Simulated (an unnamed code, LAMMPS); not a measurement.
## Neighbourhoods of single atoms in glassy 44SiO2-56MgO (mol %) (83 atoms)

Density of this cell: 2.68 g/cm³. The cell holds 83 atoms: 15 Si, 19 Mg and 49 O. Cell: a = 10.102 Å, b = 10.102 Å, c = 10.102 Å, α = 90.0°, β = 90.0°, γ = 90.0°. 83 atoms (15 Si, 19 Mg, 49 O) placed at random at 2.56 g/cm³, melted at 4000 K for 10 ps at fixed volume with the Morse and Coulomb pair potential with partial charges (Pedone, Malavasi, Menziani, Cormack and Segre, J. Phys. Chem. B 110, 11780 (2006)). Quenched from 4000 K to 300 K at 30 K/ps and fixed volume, held 10 ps at zero pressure.

Computed with the unnamed code: Kohn-Sham DFT, PBE, PAW (set soft_2), plane waves; cutoff 420 eV, Γ point, fermi-dirac smearing of 0.025 eV. Geometry: the geometry as built.

The whole cell was solved; only parts of it are printed.

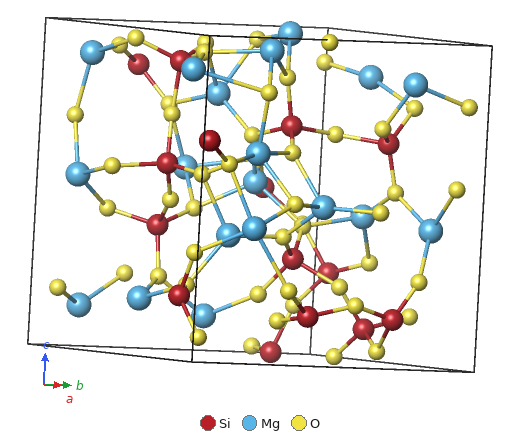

The whole cell (silicon red, magnesium blue, oxygen yellow). Bonds to atoms that aren't drawn are left out. Some periodic images of atoms are drawn too.

Local excerpt of 26 atoms (numbers count through the whole input) about Mg21, which has 5 bonded neighbours where the commonest count for Mg is 4; x, y, z are measured from there.

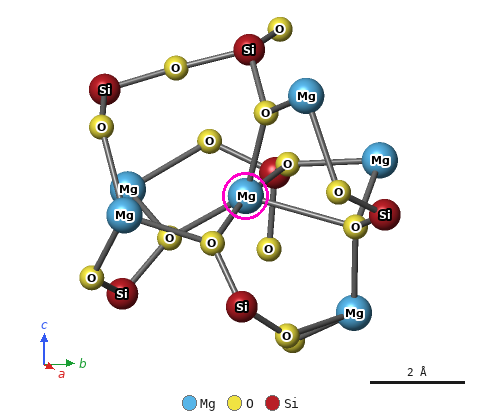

The atoms of the table, within 3.9 Å (arrows a, b, c point along x, y, z); some may hide others; the central atom is ringed.

```
atom      x      y      z  distance (Å)  bonds  Löwdin charge (e)     Fx     Fy  Fz (eV/Å)
Mg21   0.00   0.00   0.00          0.00      5               1.61  -0.15  -0.14      -0.29
 O81   0.72   0.28   1.85          2.00      3              -1.07  -0.04   0.54       0.48
 O59   1.54  -1.08  -0.82          2.05      3              -1.06  -1.23  -0.86       2.79
 O44  -1.55   1.27   0.48          2.06      3              -1.05   2.32   0.91       0.02
 O41  -1.28  -1.38  -1.01          2.13      3              -1.04  -0.32   0.55       0.34
 O75   1.00   2.17  -0.61          2.46      4              -1.09  -3.03  -0.69      -0.99
Mg28  -0.41   3.01   0.65          3.11      4               1.63  -0.56  -0.23      -0.29
Si13  -0.40   0.16   3.08          3.11      4               1.61   2.78  -1.58      -2.60
 O56  -1.06  -1.28   2.65          3.13      2              -0.83  -1.05   0.28       0.36
 Si3   2.27  -0.60  -2.11          3.16      4               1.60   1.30  -1.44      -0.59
 O39   1.57   0.55  -2.84          3.29      3              -1.04  -1.82   2.54      -2.14
Mg30   1.43  -2.97  -0.19          3.30      4               1.65  -0.22   0.55       0.66
 Si2  -3.07   1.33   0.12          3.35      4               1.60   0.54   2.46      -3.11
 Si8  -0.82  -2.51  -2.12          3.39      4               1.59  -1.30  -2.48       4.75
Mg19   0.34   2.28  -2.52          3.42      5               1.58  -0.04  -0.47       0.34
 Si7   2.49   2.47  -0.19          3.52      4               1.64   0.03   1.17       0.67
 O45   3.30   1.28   0.41          3.56      3              -1.08   1.35  -3.02       2.31
 O54   0.41  -3.24   1.60          3.64      3              -0.89  -0.28   0.04       0.04
Mg29   2.66   0.72   2.42          3.66      4               1.61  -0.32  -0.10      -0.39
Mg31  -3.28  -1.84  -0.17          3.77      4               1.62   1.84  -0.45      -0.11
 Si4  -1.22  -2.81   2.21          3.78      4               1.70   4.72   0.07       0.73
 O38  -3.70   0.04   0.76          3.78      4              -1.08  -2.43  -3.23       1.47
 O50  -1.41   1.34  -3.29          3.82      3              -1.03   5.86   1.69      -1.27
 O66   0.39  -3.45  -1.63          3.83      2              -1.05   0.71  -0.17      -0.64
 O61  -3.30   1.25  -1.53          3.85      2              -0.83  -0.75   0.63       1.59
 O71  -1.60   1.11   3.37          3.89      3              -1.06  -2.63   1.93       0.50
```

The column of bonds counts only the pairs O-Mg within 2.48 Å, O-Si within 2.12 Å; other neighbours, such as metal atoms beside each other in a compound, aren't counted, and periodic images can show an atom twice.

A closer look about O50, which bears the longest force: 22 atoms, nearest first, numbered in the order of the input, with positions taken from that point.

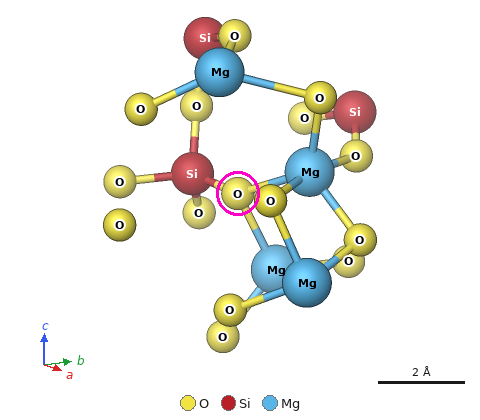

The atoms of the table, within 3.8 Å (arrows a, b, c point along x, y, z); some may hide others; the central atom is ringed.

```
atom      x      y      z  distance (Å)  bonds  Löwdin charge (e)     Fx     Fy  Fz (eV/Å)
 O50   0.00   0.00   0.00          0.00      3              -1.03   5.86   1.69      -1.27
Si10  -1.41  -0.44   0.25          1.50      4               1.68  -4.59  -3.89       1.38
Mg27   0.29   0.89  -1.85          2.07      3               1.62  -0.52  -0.09      -0.33
Mg19   1.74   0.95   0.77          2.13      5               1.58  -0.04  -0.47       0.34
 O77  -2.27   0.24  -0.90          2.46      2              -0.85  -0.29   1.43      -1.32
 O61  -1.90  -0.09   1.76          2.59      2              -0.83  -0.75   0.63       1.59
 O67  -2.00  -2.06   0.09          2.87      3              -1.10   0.34   0.33       0.24
 O62   0.67   2.80   0.79          2.99      3              -1.05   3.05  -1.87      -2.14
 O39   2.97  -0.78   0.45          3.11      3              -1.04  -1.82   2.54      -2.14
 O74   1.82  -1.17  -2.36          3.20      3              -1.06   1.81  -0.18       2.37
 O83   2.87   1.71  -0.72          3.42      4              -1.39  -1.18   0.10       0.39
 O69   0.18   2.91  -1.84          3.45      3              -1.06   1.31  -2.42       0.73
 O71  -0.19  -0.23  -3.45          3.46      3              -1.06  -2.63   1.93       0.50
 O41   0.13  -2.71   2.28          3.55      3              -1.04  -0.32   0.55       0.34
 O47   0.59  -3.51  -0.34          3.57      3              -1.06  -0.19   1.07      -4.00
 O75   2.40   0.83   2.68          3.69      4              -1.09  -3.03  -0.69      -0.99
 O35  -2.00   2.89   1.19          3.71      3              -1.10  -2.08  -0.13      -0.65
Mg24   3.43  -0.02  -1.50          3.74      5               1.58   0.35   0.20       0.24
 O44  -0.14  -0.07   3.77          3.77      3              -1.05   2.32   0.91       0.02
 Si9  -0.51   3.40   1.57          3.78      4               1.64  -1.39   3.23      -0.70
 Si2  -1.67  -0.01   3.41          3.80      4               1.60   0.54   2.46      -3.11
Mg21   1.41  -1.34   3.29          3.82      5               1.61  -0.15  -0.14      -0.29
```

The column of bonds counts only the pairs O-Mg within 2.48 Å, O-Si within 2.12 Å; other neighbours, such as metal atoms beside each other in a compound, aren't counted, and periodic images can show an atom twice.

Local excerpt of 22 atoms (numbers count through the whole input) about O83, whose charge lies farthest from its element's mean; x, y, z are measured from there.

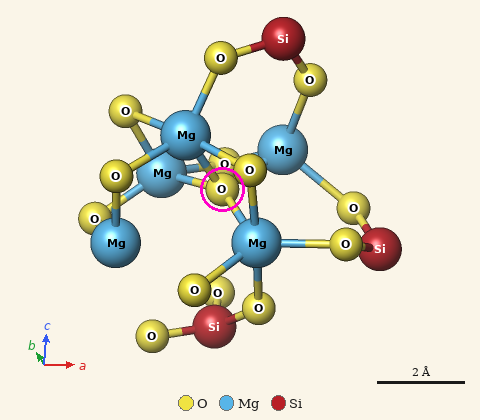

The atoms of the table, within 4.0 Å (arrows a, b, c point along x, y, z); some may hide others; the central atom is ringed.

```
atom      x      y      z  distance (Å)  bonds  Löwdin charge (e)     Fx     Fy  Fz (eV/Å)
 O83   0.00   0.00   0.00          0.00      4              -1.39  -1.18   0.10       0.39
Mg20   1.55   0.99   0.71          1.97      5               1.60  -0.03  -0.45      -0.21
Mg24   0.55  -1.73  -0.78          1.98      5               1.58   0.35   0.20       0.24
Mg25  -1.12   1.67  -0.11          2.01      4               1.62   0.30   0.29       0.66
Mg19  -1.13  -0.76   1.49          2.02      5               1.58  -0.04  -0.47       0.34
 O39   0.10  -2.49   1.17          2.76      3              -1.04  -1.82   2.54      -2.14
 O72   0.57   2.74  -0.15          2.80      3              -1.02  -3.23  -2.91      -0.96
 O62  -2.21   1.09   1.51          2.89      3              -1.05   3.05  -1.87      -2.14
 O37   0.96  -0.62  -2.66          2.89      3              -1.04   0.51  -0.96       0.88
Mg27  -2.58  -0.82  -1.12          2.93      3               1.62  -0.52  -0.09      -0.33
 O69  -2.69   1.21  -1.12          3.16      3              -1.06   1.31  -2.42       0.73
 O73   1.88   0.10   2.66          3.26      3              -1.06   1.77   2.00      -2.20
 O46   3.21   0.42  -0.48          3.27      3              -1.06  -0.56   0.71       0.44
 O50  -2.87  -1.71   0.72          3.42      3              -1.03   5.86   1.69      -1.27
 O63   2.55  -2.28  -0.60          3.48      3              -1.06  -0.62   0.87      -0.25
 O74  -1.05  -2.88  -1.64          3.48      3              -1.06   1.81  -0.18       2.37
 Si1   0.19   0.55  -3.45          3.50      4               1.64   2.80  -2.16      -1.97
 O75  -0.47  -0.88   3.40          3.54      4              -1.09  -3.03  -0.69      -0.99
 O36   0.52   2.04  -3.05          3.71      2              -0.81   1.23  -0.99       1.63
Si14   3.60  -1.08  -1.03          3.90      4               1.62  -0.39  -0.54       1.35
 O82  -1.29   0.34  -3.67          3.90      2              -1.03  -4.32  -0.51      -0.06
 Si7   1.03  -0.57   3.82          4.00      4               1.64   0.03   1.17       0.67
```

The column of bonds counts only the pairs O-Mg within 2.48 Å, O-Si within 2.12 Å; other neighbours, such as metal atoms beside each other in a compound, aren't counted, and periodic images can show an atom twice.

The surroundings of O40, picked at random, nearest first, numbered as they follow in the input and with coordinates relative to it.

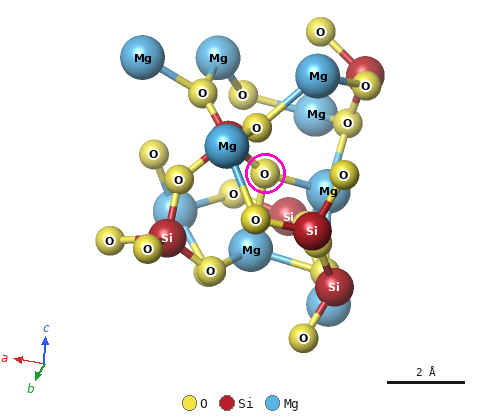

The atoms of the table, within 4.7 Å (arrows a, b, c point along x, y, z); some may hide others; the central atom is ringed.

```
atom      x      y      z  distance (Å)  bonds  Löwdin charge (e)     Fx     Fy  Fz (eV/Å)
 O40   0.00   0.00   0.00          0.00      3              -1.09  -0.98  -0.96      -1.99
Si11   0.90   0.64   1.16          1.60      4               1.65  -0.49   2.19      -2.27
Mg18  -1.49  -1.04  -0.78          1.98      4               1.62  -0.34  -1.00       0.79
Mg16   0.12   0.56  -2.01          2.09      4               1.61   1.22   0.22       0.21
 O52  -0.04   1.48   2.15          2.61      3              -1.07  -1.03   0.35       1.47
 O68   1.89   1.79   0.38          2.63      2              -0.83  -0.54  -1.15       2.37
 O69   1.89  -0.32   1.87          2.67      3              -1.06   1.31  -2.42       0.73
 O58  -1.91   0.58  -2.30          3.04      4              -1.06   0.57  -1.40       0.48
 O48   0.73   2.41  -1.81          3.10      3              -1.03  -2.83   0.02      -2.96
 O51  -1.51  -2.72   0.39          3.14      3              -1.08  -0.43   1.48      -0.71
 O80  -0.76  -1.94  -2.42          3.19      3              -1.08  -0.63   0.99      -0.09
 O43  -2.09   2.51  -0.37          3.29      2              -0.83   1.07  -1.95       0.32
 Si4   1.90   2.72  -0.89          3.44      4               1.70   4.72   0.07       0.73
 O82   3.29  -1.18  -0.68          3.56      2              -1.03  -4.32  -0.51      -0.06
 O46  -2.31  -1.11   2.51          3.59      3              -1.06  -0.56   0.71       0.44
Mg27   2.00  -2.35   1.86          3.60      3               1.62  -0.52  -0.09      -0.33
 O60   1.39  -0.19  -3.32          3.61      3              -1.08   0.46  -0.79       4.16
Mg23  -1.34   0.46   3.42          3.70      4               1.61   1.28   0.35      -1.12
Si15  -2.52   2.03  -1.87          3.74      4               1.68   1.66   1.27       0.41
Si14  -1.92  -2.61   1.96          3.79      4               1.62  -0.39  -0.54       1.35
 O71   1.51  -3.47   0.26          3.79      3              -1.06  -2.63   1.93       0.50
Mg28   2.71  -1.56  -2.46          3.98      4               1.63  -0.56  -0.23      -0.29
Mg34  -0.33  -4.05  -0.26          4.07      4               1.63   0.30  -1.30       0.61
 O77  -0.56  -2.99   2.81          4.14      2              -0.85  -0.29   1.43      -1.32
Mg33   0.30   3.40   2.52          4.25      4               1.62   0.62   0.18       0.07
 Si5  -2.22   3.75   0.65          4.41      4               1.63  -1.17  -1.03       0.08
 Si2   0.04  -3.25  -2.98          4.41      4               1.60   0.54   2.46      -3.11
Mg22  -1.74  -0.81  -4.01          4.44      4               1.61  -0.31  -0.80       1.01
 O54   3.52   2.29  -1.51          4.46      3              -0.89  -0.28   0.04       0.04
Mg25   3.46   0.14   2.88          4.50      4               1.62   0.30   0.29       0.66
 O44   1.56  -3.31  -2.63          4.50      3              -1.05   2.32   0.91       0.02
 O65  -0.83   4.39   1.06          4.59      3              -1.04   1.63   0.36       0.14
 O76  -2.84   3.10   2.11          4.70      3              -0.87   0.52   0.28       0.13
 O64  -2.02   3.10  -2.93          4.73      3              -1.06   0.67   1.66      -1.10
 O56   2.05   4.25  -0.45          4.74      2              -0.83  -1.05   0.28       0.36
```

The column of bonds counts only the pairs O-Mg within 2.48 Å, O-Si within 2.12 Å; other neighbours, such as metal atoms beside each other in a compound, aren't counted, and periodic images can show an atom twice.

Neighbours are counted within 2.48 Å (O-Mg), 2.12 Å (O-Si).

Length of the force by element and coordination:

```
element  coordination  atoms  mean length of the force (eV/Å)  spread  least   most
     Mg           all     19                            0.952   0.437  0.358   1.89
     Mg             3      1                            0.620       0  0.620  0.620
     Mg             4     14                             1.11   0.400  0.513   1.89
     Mg             5      4                            0.479  0.0805  0.358  0.583
      O           all     49                             2.42    1.33  0.283   6.23
      O             2     12                             2.22    1.04  0.483   4.35
      O             3     33                             2.47    1.42  0.283   6.23
      O             4      4                             2.60    1.25   1.24   4.30
     Si           all     15                             3.50    1.45   1.35   6.17
```

Löwdin charges by element and coordination (they lack the spilled electrons, 0.067 e an atom on average):

```
element  coordination  atoms  mean charge (e)  spread  least    most
     Mg           all     19             1.62  0.0167   1.58    1.65
     Mg             3      1             1.62       0   1.62    1.62
     Mg             4     14             1.62  0.0123   1.61    1.65
     Mg             5      4             1.59  0.0127   1.58    1.61
      O           all     49            -1.01   0.107  -1.39  -0.805
      O             2     12           -0.899  0.0883  -1.05  -0.805
      O             3     33            -1.04  0.0624  -1.10  -0.865
      O             4      4            -1.16   0.137  -1.39   -1.06
     Si           all     15             1.64  0.0352   1.59    1.71
```

The quench rate of 30 K/ps is many orders above laboratory rates, so the cell is likely richer in defects and strain than a real sample. The force components of 1.6 eV/Å r.m.s. hold both thermal displacement and the mismatch between the potential that made the cell and DFT. The network of bonds at the start is that of the classical potential that made the cell, and needn't be the one that DFT or experiment would give. Only the Γ point is sampled, in a cell whose shortest periodic width is 10 Å. The Löwdin charges lack the electrons that the projection spills, 0.067 e an atom on average.

The run (unnamed code, SCF and DOS, PBE, Mg19Si15O49, 83 atoms, k-mesh 1×1×1, cutoff 420 eV) took 14 s on 4 threads of Intel Xeon Platinum 8488C (Sapphire Rapids), shared host.

[Logs are printed without paths, hosts, clocks, repeated set-up lines and the standing remarks that a program may print on its own settings, such as how far it seeks lower states.]

[Hosts, paths, dates, database ids (printed as entryN), source tags and the programs' standing remarks are cut or masked in the printed files.]
